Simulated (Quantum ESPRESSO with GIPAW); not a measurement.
# Chemical-shift anisotropy of ¹³C in KHCO₃

Kalicinite (KHCO₃), space group P2₁/c, No. 14. GIPAW with PBEsol, as programmed for Quantum ESPRESSO, gave the shielding tensors, after the atoms had been relaxed with PBEsol-D3(BJ) in the given cell. Shifts (zero: tetramethylsilane) follow from the shieldings by a line fitted to 5 measured values of other solids, which scatter about it by 0.8 ppm. The plot shows what the C site would give in a powder that doesn't spin, from the shielding tensor alone; couplings to other nuclei are left out, and 1.9 ppm of broadening is added.

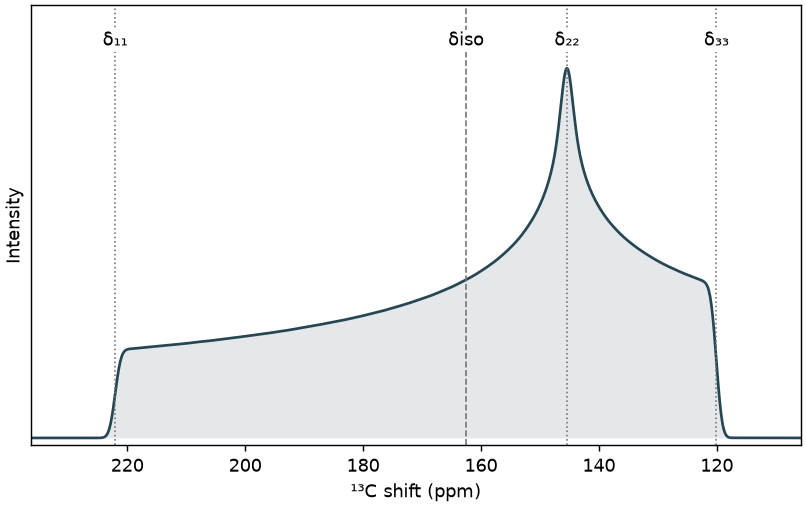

**At which shifts do the tensor's principal values lie?** 222.1, 145.4 and 120.1 ppm: the two ends and the peak between them.

**Where would the line stand under fast magic-angle spinning?** At their mean, 162.5 ppm.

**How large is the span?** 102.0 ppm.

Each C atom has three O at 1.26 to 1.35 Å. The most shielded direction (δ₃₃) stands at right angles to the plane of the three O neighbours.

Unless a measurement is named, the values are calculated.

Measured cost of this study's runs, whether or not they are used above (PBEsol, KHCO3, 24 atoms, k-mesh 4×3×1, cutoff 55 Ry), all on 4 MPI ranks of Arm Neoverse V1, shared host:

| program | run | wall time |
| --- | --- | --- |
| Quantum ESPRESSO's pw.x | SCF | 3.2 min |
| Quantum ESPRESSO's gipaw.x | NMR shieldings | 23 min |

Each time is that of one step. Some steps read the files of earlier runs, which need not all be listed here.

[This study's Quantum ESPRESSO runs used a patched development version (8.0dev).]
